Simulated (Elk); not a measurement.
# Which kernel shows the exciton? All-electron spectra of Na2S (Fm-3m), part 2 of 2

Can a cheap TDDFT kernel stand in for the Bethe-Salpeter equation in Na2S (Fm-3m)?

Elk 11.2.3 (patched build); PBE with a scissors shift, linear response and BSE, all-electron APW+lo. Known limits of the many-body steps: not at the basis limit; bindings not settled in the k mesh.

So far. Step 8 (Adiabatic LDA kernel): ε(0) = 2.77, tallest peak 4.76 at 7.31 eV. Step 10 (BSE): ε(0) = 3.33, tallest peak 8.04 at 4.91 eV; lowest state 3.992 eV.

The database entry behind the starting cell differs from later determinations by our own check (about 0.15 % long), so it need not match the best structure at ambient conditions.

## Step 11: BSE, triplet (no exchange term)

Level of this step: Bethe-Salpeter equation on PBE with a scissors shift, all-electron APW+lo (Elk).

File elk.in:

```
tasks
  185
  186
  187

xctype
  20

rgkmax
  8.5

gmaxvr
  18.0

lmaxapw
  10

lmaxo
  8

nxlo
  2

lorbcnd
  .true.

autolinengy
  .true.

tshift
  .false.

ngridk
  4 4 4

vkloff
  0.05 0.15 0.25

nempty
  10

swidth
  0.00551

scissor
  0.08449

gmaxrf
  2.5

wplot
  275 100 0
  0.0 0.5063

optcomp
  1 1
  2 2
  3 3

nvbse
  4

ncbse
  4

hxbse
  .false.

sppath
  './'

avec
  -0.0000000000 6.1860184690 6.1860184690
  6.1860184690 -0.0000000000 6.1860184690
  6.1860184690 6.1860184690 -0.0000000000

atoms
  2
  'Na.in'
  2
  0.2500000000 0.2500000000 0.2500000000
  0.7500000000 0.7500000000 0.7500000000
  'S.in'
  1
  0.0000000000 0.0000000000 0.0000000000
```

On the command line:

```sh
OMP_NUM_THREADS=4 elk > log
```

Numbers of over 12 decimals in the logs are rounded to 6 here.

Output:

```text
┌─────────────────────────────────┐
│ Elk code version 11.2.3 started │
└─────────────────────────────────┘

Info(readinput): the functional depends on the density's gradient
 muffin-tin radial points multiplied by    2.00000
 (not where nrmtscf is given)

┌────────────────────┐
│ Current task : 185 │
└────────────────────┘

Info(writehmlbse): setting up BSE Hamiltonian matrix
Info(hmldbse): 1 of 64 k-points
Info(hmldbse): 2 of 64 k-points
[... further progress lines ...]

Info(writehmlbse): BSE Hamiltonian matrix written to HMLBSE.OUT

┌────────────────────┐
│ Current task : 186 │
└────────────────────┘
Info(writeevbse): diagonalising the BSE Hamiltonian matrix

Info(writeevbse):
 BSE eigenvectors and eigenvalues written to EVBSE.OUT
 BSE eigenvalues written to EIGVAL_BSE.OUT

┌────────────────────┐
│ Current task : 187 │
└────────────────────┘

Info(dielectric_bse):
 dielectric tensor written to EPSILON_BSE_ij.OUT
 for components
  i = 1, j = 1
  i = 2, j = 2
  i = 3, j = 3

┌──────────────────┐
│ Elk code stopped │
└──────────────────┘
```

It took 96 s on 4 threads of Arm Neoverse V1, shared host; peak memory 0.23 GiB; 6.4 min of CPU time.

The lowest triplet lies at 3.940 eV; without spin-orbit coupling triplets are dark, so no spectrum is read.

## Step 12: BSE, no direct term

Edit elk.in of step 11 so:

```diff
@@ -65,3 +65,3 @@
 
-hxbse
+hdbse
   .false.
```

On the command line:

```sh
OMP_NUM_THREADS=4 elk > log
```

Output:

```text
┌─────────────────────────────────┐
│ Elk code version 11.2.3 started │
└─────────────────────────────────┘

Info(readinput): the functional depends on the density's gradient
 muffin-tin radial points multiplied by    2.00000
 (not where nrmtscf is given)

┌────────────────────┐
│ Current task : 185 │
└────────────────────┘

Info(writehmlbse): setting up BSE Hamiltonian matrix
Info(hmlxbse): 1 of 64 k-points
Info(hmlxbse): 3 of 64 k-points
[... further progress lines ...]

Info(writehmlbse): BSE Hamiltonian matrix written to HMLBSE.OUT

┌────────────────────┐
│ Current task : 186 │
└────────────────────┘
Info(writeevbse): diagonalising the BSE Hamiltonian matrix

Info(writeevbse):
 BSE eigenvectors and eigenvalues written to EVBSE.OUT
 BSE eigenvalues written to EIGVAL_BSE.OUT

┌────────────────────┐
│ Current task : 187 │
└────────────────────┘

Info(dielectric_bse):
 dielectric tensor written to EPSILON_BSE_ij.OUT
 for components
  i = 1, j = 1
  i = 2, j = 2
  i = 3, j = 3

┌──────────────────┐
│ Elk code stopped │
└──────────────────┘
```

Wall time 28 s (4 threads); peak memory 0.24 GiB; 2.3 min of CPU time.

ε(0) = 2.64, tallest peak 6.80 at 11.72 eV; lowest state 4.898 eV.

## Step 13: BSE, fewer transitions

Edit elk.in of step 12 so:

```diff
@@ -60,9 +60,6 @@
 nvbse
-  4
+  3
 
 ncbse
-  4
-
-hdbse
-  .false.
+  3
```

On the command line:

```sh
OMP_NUM_THREADS=4 elk > log
```

Output:

```text
┌─────────────────────────────────┐
│ Elk code version 11.2.3 started │
└─────────────────────────────────┘

Info(readinput): the functional depends on the density's gradient
 muffin-tin radial points multiplied by    2.00000
 (not where nrmtscf is given)

┌────────────────────┐
│ Current task : 185 │
└────────────────────┘

Info(writehmlbse): setting up BSE Hamiltonian matrix
Info(hmlxbse): 1 of 64 k-points
Info(hmlxbse): 2 of 64 k-points
[... further progress lines ...]

Info(writehmlbse): BSE Hamiltonian matrix written to HMLBSE.OUT

┌────────────────────┐
│ Current task : 186 │
└────────────────────┘
Info(writeevbse): diagonalising the BSE Hamiltonian matrix

Info(writeevbse):
 BSE eigenvectors and eigenvalues written to EVBSE.OUT
 BSE eigenvalues written to EIGVAL_BSE.OUT

┌────────────────────┐
│ Current task : 187 │
└────────────────────┘

Info(dielectric_bse):
 dielectric tensor written to EPSILON_BSE_ij.OUT
 for components
  i = 1, j = 1
  i = 2, j = 2
  i = 3, j = 3

┌──────────────────┐
│ Elk code stopped │
└──────────────────┘
```

It took 83 s on 4 threads; peak memory 0.23 GiB.

ε(0) = 3.09, tallest peak 7.67 at 4.91 eV; lowest state 3.993 eV.

## Step 14: BSE, beyond Tamm-Dancoff

Edit elk.in of step 13 so:

```diff
@@ -60,6 +60,9 @@
 nvbse
-  3
+  4
 
 ncbse
-  3
+  4
+
+bsefull
+  .true.
```

On the command line:

```sh
OMP_NUM_THREADS=4 elk > log
```

Output:

```text
┌─────────────────────────────────┐
│ Elk code version 11.2.3 started │
└─────────────────────────────────┘

Info(readinput): the functional depends on the density's gradient
 muffin-tin radial points multiplied by    2.00000
 (not where nrmtscf is given)

┌────────────────────┐
│ Current task : 185 │
└────────────────────┘

Info(writehmlbse): setting up BSE Hamiltonian matrix
Info(hmlxbse): 1 of 64 k-points
Info(hmlxbse): 2 of 64 k-points
[... further progress lines ...]

Info(writehmlbse): BSE Hamiltonian matrix written to HMLBSE.OUT

┌────────────────────┐
│ Current task : 186 │
└────────────────────┘
Info(writeevbse): diagonalising the BSE Hamiltonian matrix

Info(writeevbse):
 BSE eigenvectors and eigenvalues written to EVBSE.OUT
 BSE eigenvalues written to EIGVAL_BSE.OUT

┌────────────────────┐
│ Current task : 187 │
└────────────────────┘

Info(dielectric_bse):
 dielectric tensor written to EPSILON_BSE_ij.OUT
 for components
  i = 1, j = 1
  i = 2, j = 2
  i = 3, j = 3

┌──────────────────┐
│ Elk code stopped │
└──────────────────┘
```

It took 4 min on 4 threads; peak memory 0.34 GiB.

ε(0) = 3.34, tallest peak 8.07 at 4.91 eV; lowest state 3.992 eV.

## Step 15: BSE, a keyword of another program

Edit elk.in of step 14 so:

```diff
@@ -65,4 +65,4 @@
 
-bsefull
-  .true.
+nbandso
+  4
```

On the command line:

```sh
OMP_NUM_THREADS=4 elk > log
```

Output:

```text
┌─────────────────────────────────┐
│ Elk code version 11.2.3 started │
└─────────────────────────────────┘

Error(readinput): invalid block name : nbandso
```

Wall time 0.01 s (4 threads); peak memory 0.05 GiB.

The run stopped with an error after 0.01 s.

The program's words: Error(readinput): invalid block name : nbandso

The fault put into this input: a keyword that this program doesn't know.

## Step 16: The spectra together

All on the shifted 4×4×4 mesh, broadened by 0.15 eV. Times are wall times on 4 threads of Arm Neoverse V1, shared host, good to a factor of about two. BSE times leave out the screening step.

| level | ε(0) | tallest peak (eV) | height | lowest state (eV) | binding (eV) | time |
| --- | --- | --- | --- | --- | --- | --- |
| independent particles | 3.07 | 10.02 | 6.53 | - | - | 2.8 s |
| RPA with local fields | 2.66 | 7.31 | 4.38 | - | - | 13 s |
| bootstrap kernel | 3.11 | 7.16 | 5.80 | - | - | 13 s |
| adiabatic LDA kernel | 2.77 | 7.31 | 4.76 | - | - | 15 s |
| BSE | 3.33 | 4.91 | 8.04 | 3.992 | 0.898 | 2 min |
| BSE, triplet (no exchange term) | - | - | - | 3.940 | 0.949 | 96 s |
| BSE, no direct term | 2.64 | 11.72 | 6.80 | 4.898 | -0.008 | 28 s |
| BSE, fewer transitions | 3.09 | 4.91 | 7.67 | 3.993 | 0.896 | 83 s |
| BSE, beyond Tamm-Dancoff | 3.34 | 4.91 | 8.07 | 3.992 | 0.898 | 4 min |

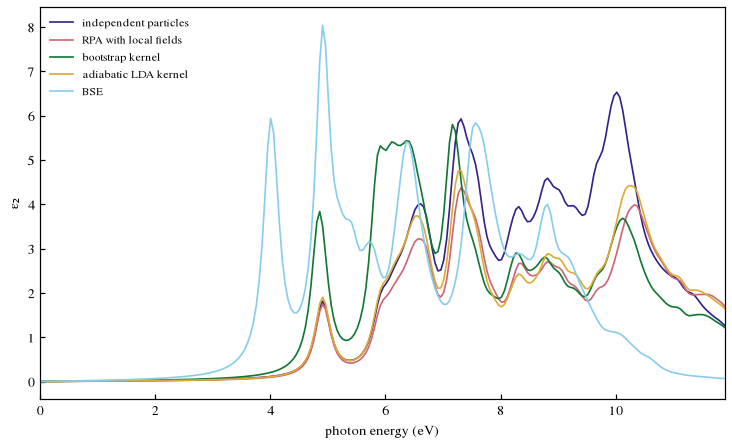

ε₂ at each level.

## Step 17: What came out

| Quantity | Value |
| --- | --- |
| PBE gap | 2.48 eV |
| TB09 gap | 4.78 eV (loop not fully converged; the shift rests on it) |
| lowest exciton, BSE | 3.99 eV (not settled in the k mesh) |
| kernel nearest to BSE | bootstrap kernel |

In words: Judged by the weight under ε₂ up to 1 eV above the direct gap, bootstrap kernel comes nearest to BSE (38 % of it); the others hold 17 % (adiabatic LDA kernel), 17 % (independent particles) and 15 % (RPA with local fields). BSE puts the lowest exciton at 3.99 eV, 0.90 eV under the least direct gap on this mesh; one mesh cell's Coulomb term is 0.93 eV, so the binding is not shown settled. Local fields lower ε(0) from 3.07 to 2.66. BSE gives 3.33 from its narrow window of bands, against 2.64 without the direct term. No kernel puts its tallest peak under the direct gap; smaller peaks under it are not judged by this test. The variant «triplet (no exchange term)» moves the lowest state by −0.052 eV. The variant «no direct term» moves the lowest state by +0.906 eV. The variant «fewer transitions» moves the lowest state by +0.001 eV. The variant «beyond Tamm-Dancoff» moves the lowest state by under 1 meV. The mesh is coarse, so peak shapes are jagged and only trends between levels carry over. The shifted mesh breaks the symmetry, so axes that should agree can differ.

[Paths, hosts, dates, memory and timing lines, banners, echoed tables and standing remarks are left out of the program output.]

[Logs are printed without paths, hosts, clocks, repeated set-up lines and the standing remarks that a program may print on its own settings, such as how far it seeks lower states.]

[Runs of the session that timed out or met a known fault of the program may be left out.]

[Hosts, paths, dates, database ids (printed as entryN), source tags and the programs' standing remarks are cut or masked in the printed files.]
